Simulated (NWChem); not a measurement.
# doublet SiO+: levels of theory compared

Wanted: a comparison of 6 runs (UM06-2X/def2-TZVPPD, U-revPBE/def2-TZVPPD, U-wB97X/def2-TZVPPD, UB2PLYP/def2-TZVPPD, UBHLYP/def2-TZVPPD, UBLYP/def2-TZVPPD) of doublet SiO+. 

The results are computed with NWChem 7.3.0.

2 further runs of the same task are left out: 1 that didn't finish, 1 set aside as unsound or not needed.

**Experimental background.**

The adiabatic ionisation energy of gaseous SiO is estimated as $11.59 \pm 0.01$ eV from 1+1 REMPI of a laser-ablated plume in a Paul trap, allowing for a lowering of the threshold by the trap field of at most about 17 meV [1]. An earlier photoelectron value, quoted in the same work, is $11.61 \pm 0.01$ eV [1]. The two agree within their uncertainties, though the photoelectron value is reported to disagree with an earlier fit to a Rydberg series [1].

The $A\,^1\Pi \leftarrow X\,^1\Sigma^+$ absorption of SiO in solid neon is a vibrational progression that starts at about 235 nm at 6 K [2] and extends to shorter wavelengths. A very weak progression from laser-vaporised $\mathrm{Mg_2SiO_4}$, also in neon, originates at 234 nm at 6.3 K [3]. In the gas, REMPI places the (5,0) band at 213.977 nm and the (6,0) band at 210.47 nm [1]. These are origins and single vibronic bands, not vertical excitation energies.

The Si–O stretching fundamental in solid neon lies at 1228 $\mathrm{cm^{-1}}$ at 6.3 K [3]; a second study, at 6.5 K, finds 1228.5 $\mathrm{cm^{-1}}$ in one experiment and 1228.0 $\mathrm{cm^{-1}}$ in the others [4]. Anharmonicity puts the harmonic wavenumber of the free molecule roughly 12 $\mathrm{cm^{-1}}$ above its fundamental.

Sources

[1] "IP determination and 1+1 REMPI spectrum of SiO at 210-220 nm with implications for SiO$^{+}$ ion trap loading" (2017, arXiv:1710.08905)
[2] "Formation of silicon oxide grains at low temperature" (2013, arXiv:1312.5517)
[3] "Cold condensation of dust in the ISM" (2015, arXiv:1502.00388)
[4] "Separate silicate and carbonaceous solids formed from mixed atomic and molecular species diffusing in neon ice" (2020, arXiv:2002.10728)

The runs below aren't set against these values.

**1. Starting point**

The species is SiO+ (2 atoms), meant as a doublet with charge +1. SMILES of the parent species: `O=[Si]`. The shape is that of a PBE0-D4/def2-TZVP optimisation. That shape belongs to the parent species and isn't relaxed for this state.

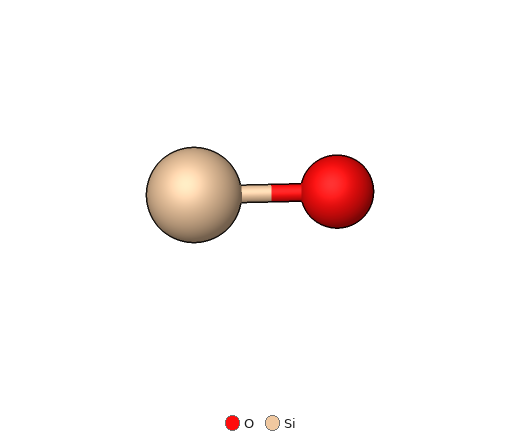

The structure, seen from a chosen angle (oxygen red, silicon light orange).

**2. The energy at UM06-2X/def2-TZVPPD (run 1)**

The input, run.nw:

```
start run
memory total 2200 mb
charge 1

geometry units atomic noautosym nocenter noautoz
  O     -1.21074753     0.43747160    -0.61227126
  Si     1.21074753    -0.43747160     0.61227126
end

basis spherical bse
  * library def2-TZVPPD
end

dft
  xc m06-2x
  mult 2
  grid xfine
  convergence energy 1e-08
  maxiter 100
  mulliken
  print low
end

task dft energy
```

Command:

```
$ nwchem run.nw > run.out
```

The log of the run:

```text
[...]
 d= 0,ls=0.0,diis     1   -363.8975654900 -4.03D+02  1.40D-02  1.34D+00     4.9
[...]
 d= 0,ls=0.0,diis    16   -364.2952274810 -4.56D-09  2.92D-07  9.11D-11    50.4
[...]
         Total DFT energy =     -364.295227481047
      One electron energy =     -575.582359222670
           Coulomb energy =      201.115857326098
    Exchange-Corr. energy =      -29.112057940956
 Nuclear repulsion energy =       39.283332356482
[...]
      Total Density - Mulliken Population Analysis
     ---------------------------------------------
    Atom       Charge   Shell Charges
 -----------   ------   -------------------------------------------------------
    1 O    8     8.00   0.80  1.18  0.63  0.95  0.25 -0.06  1.78  1.81  0.65 -0.01  0.00  0.02  0.00  0.00
    2 Si  14    13.00   2.00  0.58  1.39  1.27  0.53 -0.01  4.11  1.70  0.46  0.65  0.06  0.00  0.12  0.09 -0.00  0.04
[...]
      <S2> =      0.7634 (Exact =     0.7500)
[...]
```

Run time: 51 s. Hardware: 1 thread of Intel Xeon Platinum 8259CL at 2.50GHz (Skylake/Cascade Lake), shared host; peak memory 0.12 GiB.

**3. A single-point energy at U-revPBE/def2-TZVPPD (run 2)**

The input, work.xyz:

```xyz
2
OSi
O     -0.640700     0.231500    -0.324000
Si     0.640700    -0.231500     0.324000
```

The input, run.py:

```python
from ase.io import read
from ase.calculators.nwchem import NWChem

atoms = read('work.xyz')

calc = NWChem(
    label='work',
    theory='dft',
    memory='2200 mb',
    basis='def2-TZVPPD',
    basispar='spherical bse',
    charge=1,
    dft={'xc': 'revpbe cpbe96', 'mult': '2', 'grid': 'xfine', 'convergence': 'energy 1e-08', 'iterations': '100', 'mulliken': None},
    task='energy',
)
atoms.calc = calc

print(f"energy = {atoms.get_potential_energy():.6f} eV")
```

Command:

```
$ export ASE_NWCHEM_COMMAND="nwchem PREFIX.nwi > PREFIX.nwo"
$ python run.py
```

The log of the run:

```text
energy = -9912.389123 eV
```

The calculator wrote work.nwi:

```
title "work"

permanent_dir work

scratch_dir work

start work

geometry units angstrom nocenter noautosym noautoz
  O  -6.4070000000000005e-01 2.3150000000000001e-01 -3.2400000000000001e-01
  Si 6.4070000000000005e-01 -2.3150000000000001e-01 3.2400000000000001e-01
end

charge 1

memory 2200 mb

basis spherical bse noprint
   * library def2-TZVPPD
end

dft
  xc revpbe cpbe96
  mult 2
  grid xfine
  convergence energy 1e-08
  iterations 100
  mulliken
end

task dft energy
```

work.nwo:

```text
Northwest Computational Chemistry Package (NWChem) 7.3.0
             --------------------------------------------------------

           Job information
           ---------------

    nwchem branch   = 7.3.0
    use scalapack   = T
    input           = work.nwi
    prefix          = work.
    data base       = work/work.db
    status          = startup
    nproc           =        1

           Memory information
           ------------------

    heap     =     72089598 doubles =      550.0 Mbytes
    stack    =     72089595 doubles =      550.0 Mbytes
    global   =    144179200 doubles =     1100.0 Mbytes (distinct from heap & stack)
    total    =    288358393 doubles =     2200.0 Mbytes
    verify   = yes
    hardfail = no

           Directory information
           ---------------------

  0 permanent = work
  0 scratch   = work

                                NWChem Input Module
                                -------------------

                                       work
                                       ----

[... 21 lines left out ...]
            Nuclear Dipole moment (a.u.)
[... 40 lines left out ...]
  convergence criterion.
[... 16 lines left out ...]
          Convergence on density requested:  1.00D-05
[... 19 lines left out ...]
          Spatial weights used:  Erf1
[... 3 lines left out ...]
          Convergence aids based upon iterative change in
[... 29 lines left out ...]
 Total energy =    -353.104388
[... 1 line left out ...]
 2-e energy   =     162.672193
[... 60 lines left out ...]
         Total DFT energy =     -364.273584392828
[... 1 line left out ...]
           Coulomb energy =      201.072570228384
[... 1 line left out ...]
 Nuclear repulsion energy =       39.283335196622
[... 639 lines left out ...]
                     DFT Final Beta Molecular Orbital Analysis
[... 704 lines left out ...]
   alpha     81     82     83     84     85     86     87     88
    beta     82     81     83     84     85     86     87     88
 overlap   0.984  0.984  1.000  1.000  1.000  1.000  1.000  1.000

     --------------------------
     Expectation value of S2:
     --------------------------
      <S2> =      0.7552 (Exact =     0.7500)

 center of mass
 --------------
 x =   0.32992024 y =  -0.11920795 z =   0.16683964

 moments of inertia (a.u.)
 ------------------
          23.050540534188          21.561084426667         -30.176204553954
          21.561084426667          74.932526057417          10.903373426315
         -30.176204553954          10.903373426315          67.463040758981

     Multipole analysis of the density
     ---------------------------------

     L   x y z        total         alpha         beta         nuclear
     -   - - -        -----         -----         ----         -------
     0   0 0 0      1.000000    -11.000000    -10.000000     22.000000

     1   1 0 0      1.770667     -3.058193     -2.435624      7.264485
[... 8 lines of this table left out ...]
     2   0 0 2     -9.037693     -9.590149     -7.694817      8.247273

 Task  times  cpu:       30.7s     wall:       30.7s
 Total times  cpu:       30.7s     wall:       30.7s
```

Run time: 32 s. Hardware: 1 thread of Intel Xeon Platinum 8259CL at 2.50GHz (Skylake/Cascade Lake), shared host; peak memory 0.12 GiB.

Runs 3 to 5 aren't shown in full; the table further down has their settings and results.

**4. A single-point energy at UBLYP/def2-TZVPPD (run 6)**

The input, run.py:

```python
from ase import Atoms
from ase.calculators.nwchem import NWChem

molecule = Atoms('OSi', positions=[
    [-0.640700, 0.231500, -0.324000],
    [0.640700, -0.231500, 0.324000],
])

calc = NWChem(
    label='geom',
    theory='dft',
    memory='2200 mb',
    basis='def2-TZVPPD',
    basispar='spherical bse',
    charge=1,
    dft={'xc': 'becke88 lyp', 'mult': '2', 'grid': 'xfine', 'convergence': 'energy 1e-08', 'iterations': '100', 'mulliken': None},
    task='energy',
)
molecule.calc = calc

print(f"energy = {molecule.get_potential_energy():.6f} eV")
```

Command:

```
$ export ASE_NWCHEM_COMMAND="nwchem PREFIX.nwi > PREFIX.nwo"
$ python run.py
```

The log of the run:

```text
energy = -9914.797367 eV
```

The calculator wrote geom.nwi:

```
title "geom"

permanent_dir geom

scratch_dir geom

start geom

geometry units angstrom nocenter noautosym noautoz
  O  -6.4070000000000005e-01 2.3150000000000001e-01 -3.2400000000000001e-01
  Si 6.4070000000000005e-01 -2.3150000000000001e-01 3.2400000000000001e-01
end

charge 1

memory 2200 mb

basis spherical bse noprint
   * library def2-TZVPPD
end

dft
  xc becke88 lyp
  mult 2
  grid xfine
  convergence energy 1e-08
  iterations 100
  mulliken
end

task dft energy
```

geom.nwo:

```text
Northwest Computational Chemistry Package (NWChem) 7.3.0
             --------------------------------------------------------

           Job information
           ---------------

    nwchem branch   = 7.3.0
    use scalapack   = T
    input           = geom.nwi
    prefix          = geom.
    data base       = geom/geom.db
    status          = startup
    nproc           =        1

           Memory information
           ------------------

    heap     =     72089598 doubles =      550.0 Mbytes
    stack    =     72089595 doubles =      550.0 Mbytes
    global   =    144179200 doubles =     1100.0 Mbytes (distinct from heap & stack)
    total    =    288358393 doubles =     2200.0 Mbytes
    verify   = yes
    hardfail = no

           Directory information
           ---------------------

  0 permanent = geom
  0 scratch   = geom

                                NWChem Input Module
                                -------------------

                                       geom
                                       ----

[... 21 lines left out ...]
            Nuclear Dipole moment (a.u.)
[... 38 lines left out ...]
  convergence criterion.
[... 16 lines left out ...]
          Convergence on density requested:  1.00D-05
[... 18 lines left out ...]
          Spatial weights used:  Erf1
[... 3 lines left out ...]
          Convergence aids based upon iterative change in
[... 29 lines left out ...]
 Total energy =    -353.104388
[... 1 line left out ...]
 2-e energy   =     162.672193
[... 60 lines left out ...]
         Total DFT energy =     -364.362085725048
[... 1 line left out ...]
           Coulomb energy =      201.107275067641
[... 1 line left out ...]
 Nuclear repulsion energy =       39.283335196622
[... 640 lines left out ...]
                     DFT Final Beta Molecular Orbital Analysis
[... 705 lines left out ...]
   alpha     81     82     83     84     85     86     87     88
    beta     82     81     83     84     85     86     87     88
 overlap   0.997  0.997  1.000  1.000  1.000  1.000  1.000  1.000

     --------------------------
     Expectation value of S2:
     --------------------------
      <S2> =      0.7540 (Exact =     0.7500)

 center of mass
 --------------
 x =   0.32992024 y =  -0.11920795 z =   0.16683964

 moments of inertia (a.u.)
 ------------------
          23.050540534188          21.561084426667         -30.176204553954
          21.561084426667          74.932526057417          10.903373426315
         -30.176204553954          10.903373426315          67.463040758981

     Multipole analysis of the density
     ---------------------------------

     L   x y z        total         alpha         beta         nuclear
     -   - - -        -----         -----         ----         -------
     0   0 0 0      1.000000    -11.000000    -10.000000     22.000000

     1   1 0 0      1.765709     -2.998462     -2.500313      7.264485
[... 8 lines of this table left out ...]
     2   0 0 2     -9.070412     -9.572625     -7.745060      8.247273

 Task  times  cpu:       29.1s     wall:       29.1s
 Total times  cpu:       29.1s     wall:       29.1s
```

It took 30 s on 1 thread of Intel Xeon Platinum 8259CL at 2.50GHz (Skylake/Cascade Lake), shared host; peak memory 0.12 GiB.

**5. The series**

| run | level | frozen core orbitals | energy (Eh) | ⟨S²⟩ | wall time |
| --- | --- | --- | --- | --- | --- |
| 1 | UM06-2X/def2-TZVPPD | – | -364.295227 | 0.763 | 51 s |
| 2 | U-revPBE/def2-TZVPPD | – | -364.273584 | 0.755 | 32 s |
| 3 | U-wB97X/def2-TZVPPD | – | -364.311286 | 0.764 | 90 s |
| 4 | UB2PLYP/def2-TZVPPD | 6 | -364.185996 | 0.774 | 36 s |
| 5 | UBHLYP/def2-TZVPPD | – | -364.308617 | 0.770 | 30 s |
| 6 | UBLYP/def2-TZVPPD | – | -364.362086 | 0.754 | 30 s |

**6. Outcome**

| quantity | value |
| --- | --- |
| run 6: total energy | -364.36209 Eh |
| run 6: HOMO energy (highest over α and β) | -16.17 eV |
| run 6: LUMO energy (lowest over α and β) | -15.15 eV |
| run 6: ⟨S²⟩ | 0.754 |

**Reading.** Totals of different functionals can't be ranked against each other. All runs together took 4.5 min, the longest 90 s.
